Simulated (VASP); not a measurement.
# Sb2Pt (Geversite): formation energy of S on the Pt site, part 2 of 6

How easily does S on the Pt site form in Sb2Pt (Geversite)? The host is relaxed first, then a supercell is run with and without the defect. The start is a cell from a database of measured crystal structures.

VASP 6.6.1, plane waves and PAW; the level of theory is named at each step.

So far. Step 2 (The host at zero pressure): The run ended after 3 ionic steps, 0.002 eV below its first step, once forces and stress met EDIFFG = -0.03.

**3. The perfect supercell**

Level of this step: SCAN; plane waves and PAW (Pt, Sb) (VASP).

System of this step: Sb2Pt (Geversite). It takes space group Pa-3 (No. 205, cubic). The conventional cell has a = 6.440 Å, b = 6.440 Å, c = 6.440 Å, α = 90.00°, β = 90.00°, γ = 90.00°. Nearest to Pt lie 6 Sb at 2.67 Å. Sb has 3 Pt at 2.67 Å and 1 Sb at 2.80 Å nearest. Farther neighbours are not listed.

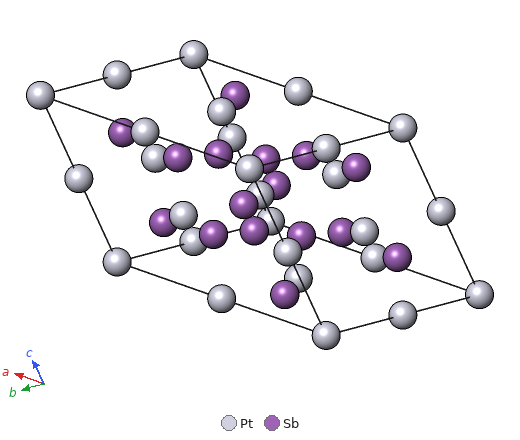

The cell of this step (platinum light grey, antimony purple). Some periodic images of atoms are drawn too.

The same cell, mesh and cutoff without the defect give the energy to subtract and, in a gapped host, the band edges to count from, so that most errors cancel.

INCAR

```
SYSTEM = Sb2Pt
PREC = Normal
ENCUT = 300
EDIFF = 1E-05
NELM = 120
ISMEAR = 1
SIGMA = 0.2
LREAL = Auto
ALGO = Normal
METAGGA = SCAN
LASPH = .TRUE.
NBANDS = 104
LORBIT = 11
LWAVE = .FALSE.
LCHARG = .FALSE.
KPAR = 2
NCORE = 2
```

POSCAR

```
Sb2Pt
1.0
    0.0000000000      6.4398658394      6.4398658394
    6.4398658394      0.0000000000      6.4398658394
    6.4398658394      6.4398658394      0.0000000000
Pt Sb
8 16
Direct
    0.5000000000      0.0000000000      0.0000000000
    0.0000000000      0.5000000000      0.5000000000
    0.0000000000      0.0000000000      0.5000000000
    0.5000000000      0.5000000000      0.0000000000
    0.0000000000      0.5000000000      0.0000000000
    0.5000000000      0.0000000000      0.5000000000
    0.0000000000      0.0000000000      0.0000000000
    0.5000000000      0.5000000000      0.5000000000
    0.3127288751      0.5618133745      0.8127288752
    0.8127288752      0.0618133745      0.3127288751
    0.5618133746      0.8127288752      0.3127288752
    0.0618133745      0.3127288751      0.8127288752
    0.8127288751      0.3127288751      0.5618133746
    0.3127288751      0.8127288752      0.0618133746
    0.3127288751      0.3127288751      0.3127288751
    0.8127288751      0.8127288751      0.8127288751
    0.1872711248      0.9381866254      0.6872711249
    0.6872711249      0.4381866254      0.1872711248
    0.9381866255      0.6872711249      0.1872711248
    0.4381866254      0.1872711248      0.6872711249
    0.6872711248      0.1872711248      0.9381866255
    0.1872711248      0.6872711249      0.4381866254
    0.1872711248      0.1872711248      0.1872711248
    0.6872711248      0.6872711248      0.6872711248
```

KPOINTS

```
Automatic mesh
0
Gamma
3 3 3
0 0 0
```

The projector-augmented-wave data sets are Pt and Sb (PBE family, release 64).

Run with:

```
mpirun -np 4 vasp_std
```

Output:

```text
[banner, memory and clock lines left out]
running    4 mpi-ranks, on    1 nodes
 distrk:  each k-point on    2 cores,    2 groups
 distr:  one band on    2 cores,    1 groups

 POSCAR found type information on POSCAR PtSb
 POSCAR found :  2 types and      24 ions
 [... a notice as in an earlier step ...]

 LDA part: xc-table for (None), standard interpolation
 POSCAR, INCAR and KPOINTS ok, starting setup
 FFT: planning ... GRIDC
 FFT: planning ... GRID_SOFT
 FFT: planning ... GRID
 WAVECAR not read
 entering main loop
       N       E                     dE             d eps       ncg     rms          rms(c)
DAV:   1    -0.335728961972E+03   -0.33573E+03   -0.46554E+04   840   0.870E+02
DAV:   2    -0.115370662875E+04   -0.81798E+03   -0.77565E+03   960   0.209E+02
DAV:   3    -0.120477909341E+04   -0.51072E+02   -0.49631E+02   960   0.550E+01
DAV:   4    -0.120584777223E+04   -0.10687E+01   -0.10581E+01   984   0.830E+00
DAV:   5    -0.120587538023E+04   -0.27608E-01   -0.27581E-01   960   0.130E+00    0.198E+01
DAV:   6    -0.117362178054E+04    0.32254E+02   -0.96231E+00   896   0.122E+01    0.107E+01
DAV:   7    -0.117349734716E+04    0.12443E+00   -0.28987E+00   880   0.641E+00    0.565E+00
DAV:   8    -0.117354716360E+04   -0.49816E-01   -0.13687E+00   920   0.431E+00    0.137E+00
DAV:   9    -0.117356181811E+04   -0.14655E-01   -0.50426E-01   896   0.296E+00    0.178E+00
DAV:  10    -0.117352052652E+04    0.41292E-01   -0.11252E-01   904   0.146E+00    0.397E-01
DAV:  11    -0.117352570867E+04   -0.51822E-02   -0.26013E-02   952   0.525E-01    0.195E-01
DAV:  12    -0.117352701659E+04   -0.13079E-02   -0.64104E-03   896   0.309E-01    0.143E-01
DAV:  13    -0.117352665457E+04    0.36202E-03   -0.10036E-03   944   0.971E-02    0.353E-02
DAV:  14    -0.117352660499E+04    0.49585E-04   -0.19592E-04   952   0.455E-02    0.230E-02
DAV:  15    -0.117352661663E+04   -0.11646E-04   -0.27941E-05   608   0.194E-02    0.158E-02
DAV:  16    -0.117352660682E+04    0.98090E-05   -0.13820E-05   472   0.164E-02
   1 F= -.11735266E+04 E0= -.11735182E+04  d E =-.252583E-01
```

Elapsed: 2.2 min, on 4 MPI ranks of AMD EPYC 7R43, shared host; peak memory 0.69 GiB.

From OUTCAR (step 3):

```text
  LATTYP: Found a face centered cubic cell.
 ALAT       =    12.8797316788

 Found      4 irreducible k-points:

   k-points           NKPTS =      4   k-points in BZ     NKDIM =      4   number of bands    NBANDS=    104

   dimension x,y,z NGX =    40 NGY =   40 NGZ =   40
   dimension x,y,z NGXF=    80 NGYF=   80 NGZF=   80

   ENCUT  =  300.0 eV  22.05 Ry    4.70 a.u.  12.86 12.86 12.86*2*pi/ulx,y,z

   NELECT =     160.0000    total number of electrons

 E-fermi :   9.1404

 k-point     1 :       0.0000    0.0000    0.0000
  band No.  band energies     occupation
    ...
     80       8.5614      2.00033
     81       9.1303      1.08537
     82       9.1304      1.08498
     83       9.1304      1.08498
     84       9.1304      1.08438
     85       9.2133      0.42607
     86       9.2134      0.42546
     87       9.2139      0.42250
     88      10.1231     -0.00000
     89      11.9918     -0.00000
    ...

 k-point     2 :       0.3333    0.0000    0.0000
  band No.  band energies     occupation
    ...
     76       8.3679      2.00000
     77       8.3681      2.00000
     78       8.4050      2.00000
     79       8.5391      2.00018
     80       8.5393      2.00018
     81       9.5866     -0.00708
     82       9.6515     -0.00180
     83       9.8907     -0.00000
     84       9.8908     -0.00000
     85      10.6103     -0.00000
    ...

  Total        1.9023904      1.9023904      1.9023904      0.0000000      0.0000000      0.0000000
  in kB        5.7062367      5.7062367      5.7062367      0.0000000      0.0000000      0.0000000
  external PRESSURE =       5.7062367 kB  Pullay stress =       0.0000000 kB

  energy-cutoff  :      300.00
  volume of cell :      534.15
      direct lattice vectors                 reciprocal lattice vectors
     0.000000000  6.439865839  6.439865839    -0.077641369  0.077641369  0.077641369
     6.439865839  0.000000000  6.439865839     0.077641369 -0.077641369  0.077641369
     6.439865839  6.439865839  0.000000000     0.077641369  0.077641369 -0.077641369

 POSITION                                       TOTAL-FORCE (eV/Angst)
 -----------------------------------------------------------------------------------
      0.00000      3.21993      3.21993         0.000000      0.000000     -0.000000
      6.43987      3.21993      3.21993         0.000000      0.000000     -0.000000
      3.21993      3.21993      0.00000         0.000000      0.000000     -0.000000
      3.21993      3.21993      6.43987         0.000000      0.000000     -0.000000
      3.21993      0.00000      3.21993         0.000000      0.000000     -0.000000
      3.21993      6.43987      3.21993         0.000000      0.000000     -0.000000
      0.00000      0.00000      0.00000         0.000000      0.000000     -0.000000
      6.43987      6.43987      6.43987         0.000000      0.000000     -0.000000
      8.85187      7.24780      5.63193        -0.000069      0.000069     -0.000069
      2.41200      7.24780      5.63193        -0.000069      0.000069     -0.000069
      7.24780      5.63193      8.85187         0.000069     -0.000069     -0.000069
      7.24780      5.63193      2.41200         0.000069     -0.000069     -0.000069
      5.63193      8.85187      7.24780        -0.000069     -0.000069      0.000069
      5.63193      2.41200      7.24780        -0.000069     -0.000069      0.000069
      4.02786      4.02786      4.02786         0.000069      0.000069      0.000069
     10.46773     10.46773     10.46773         0.000069      0.000069      0.000069
     10.46773      5.63193      7.24780         0.000069     -0.000069      0.000069
      4.02786      5.63193      7.24780         0.000069     -0.000069      0.000069
      5.63193      7.24780     10.46773        -0.000069      0.000069      0.000069
      5.63193      7.24780      4.02786        -0.000069      0.000069      0.000069
      7.24780     10.46773      5.63193         0.000069      0.000069     -0.000069
      7.24780      4.02786      5.63193         0.000069      0.000069     -0.000069
      2.41200      2.41200      2.41200        -0.000069     -0.000069     -0.000069
      8.85187      8.85187      8.85187        -0.000069     -0.000069     -0.000069
 -----------------------------------------------------------------------------------
    total drift:                                0.000001      0.000000      0.000001

  FREE ENERGIE OF THE ION-ELECTRON SYSTEM (eV)
  ---------------------------------------------------
  free  energy   TOTEN  =     -1173.5266068237 eV

  energy  without entropy=    -1173.5013485730  energy(sigma->0) =    -1173.51818741

 total charge
# of ion       s       p       d       tot
------------------------------------------
    1        0.651   0.649   8.073   9.372
    2        0.651   0.649   8.073   9.372
    3        0.651   0.649   8.073   9.372
    4        0.651   0.649   8.073   9.372
    5        0.651   0.649   8.073   9.372
    6        0.651   0.649   8.073   9.372
    7        0.651   0.649   8.073   9.372
    8        0.651   0.649   8.073   9.372
    9        1.138   1.219   0.062   2.418
   10        1.138   1.219   0.062   2.418
   11        1.138   1.219   0.062   2.418
   12        1.138   1.219   0.062   2.418
   13        1.138   1.219   0.062   2.418
   14        1.138   1.219   0.062   2.418
   15        1.138   1.219   0.062   2.418
   16        1.138   1.219   0.062   2.418
   17        1.138   1.219   0.062   2.418
   18        1.138   1.219   0.062   2.418
   19        1.138   1.219   0.062   2.418
   20        1.138   1.219   0.062   2.418
   21        1.138   1.219   0.062   2.418
   22        1.138   1.219   0.062   2.418
   23        1.138   1.219   0.062   2.418
   24        1.138   1.219   0.062   2.418
--------------------------------------------------
tot         23.412  24.686  65.570 113.668

[... 2 parts as in an earlier step ...]

[... 5 further parts left out ...]
```

Numbers from this step:

- electronic steps: 16
- electrons: 160
- free energy (TOTEN): -1173.5266 eV
- energy at zero smearing: -1173.5182 eV
- Fermi energy: 9.140 eV

A spacing of under 0.3 eV between levels on this mesh is not given as a gap, since the run was smeared as a metal.

The host is treated as a metal, as its relaxation found a gap under 0.3 eV or none, and only the neutral defect is run.

[end of part 2 of 6]

[Lines on the potential files, build, host, timing and source positions are cut from VASP's logs without a mark.]

[Logs are printed without paths, hosts, clocks, repeated set-up lines and the standing remarks that a program may print on its own settings, such as how far it seeks lower states.]

[Hosts, paths, dates, database ids (printed as entryN), source tags and the programs' standing remarks are cut or masked in the printed files.]

[Runs that stopped without an error message from VASP are left out.]

[In band tables of VASP the shares of atoms and orbitals are scaled to a sum of 1 inside the atoms' spheres.]
